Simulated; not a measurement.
**Single-point calculation of SnH3F**

System: SnH3F.
Method: RKS BHLYP-D4/def2-TZVPP.

The geometry comes from this level: PBE0-D4/def2-TZVP.

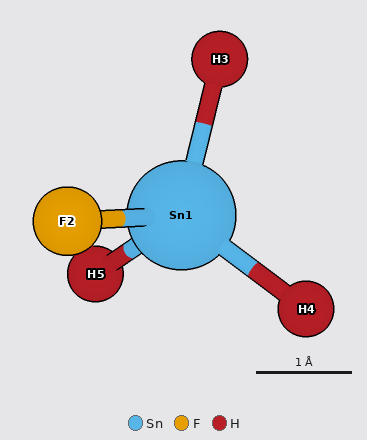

Figure 1. The structure as given in the input (ball-and-stick view, seen at a tilt; atoms are numbered from 1 in the order of the input). Sticks mark near contacts.

### Input file
```yaml
crystal:
  periodic: [false, false, false]
  atoms:
    - {symbol: Sn, position_ang: [-0.938938, 0.408093, -1.193536]}
    - {symbol: F, position_ang: [-1.219864, -0.220915, 0.604624]}
    - {symbol: H, position_ang: [-2.501006, 0.550693, -1.850830]}
    - {symbol: H, position_ang: [-0.133846, 1.894913, -1.010583]}
    - {symbol: H, position_ang: [0.007384, -0.797609, -1.930448]}
basis:
  gaussian: {orbitals: def2-TZVPP}
hamiltonian: {xc: {name: BHLYP}, dispersion: d4}
```

Launched with:
```bash
dft run in.yaml --threads 8 --pin off --events-out ev --progress --plain --max-ram 19148MiB
```

### Log
```
Functional definition: BHLYP
  name "BHLYP"
  cite "Becke, J. Chem. Phys. 98, 1372 (1993) doi:10.1063/1.464304"
  cite "Becke, Phys. Rev. A 38, 3098 (1988) doi:10.1103/PhysRevA.38.3098"
  cite "Lee, Yang & Parr, Phys. Rev. B 37, 785 (1988) doi:10.1103/PhysRevB.37.785"
  parameter a = 0.5
  exchange = (1 - a)*b88_x + a*exact_x
  correlation = lyp_c
836 factors; their error is unknown
mean field evaluation 1: about -8593.4878 eV, gradient 3.7e1 eV
mean field evaluation 2: about -8591.4409 eV, gradient 5.4e1 eV
mean field evaluation 4: about -8595.5476 eV, gradient 6.4e-1 eV
mean field evaluation 8: about -8595.7253 eV, gradient 1.5e-2 eV
mean field -8595.72528399 eV, -315.8870777946 hartree, gradient 1.9e-5 eV, S^2 0.000000; 0 other end points of the search recorded, 0 dependent functions left out
reference -8595.72543330 eV, -315.8870832819 hartree; 17, 17 occupied and 106, 106 virtual orbitals, 836 factors
Total energy: -8595.79962495 eV, -315.8898097745 hartree
```

### Summary

```json
{"quantity": "outcome", "value": "converged"}
{"quantity": "total energy", "value": "−8595.7996 eV"}
{"quantity": "mean-field energy", "value": "−8595.7254 eV"}
{"quantity": "dispersion energy", "value": "−0.0742 eV"}
{"quantity": "SCF solution under orbital rotations", "value": "stable"}
{"quantity": "hardware", "value": "8 threads of Arm Neoverse V1, 23 GiB of memory available, shared host"}
{"quantity": "peak memory", "value": "0.48 GiB"}
```

The BHLYP-D4/def2-TZVPP run behind this (5 atoms in its input) took 0.45 s of wall time on 8 threads of Arm Neoverse V1. The machine was shared, and the program was a development build.
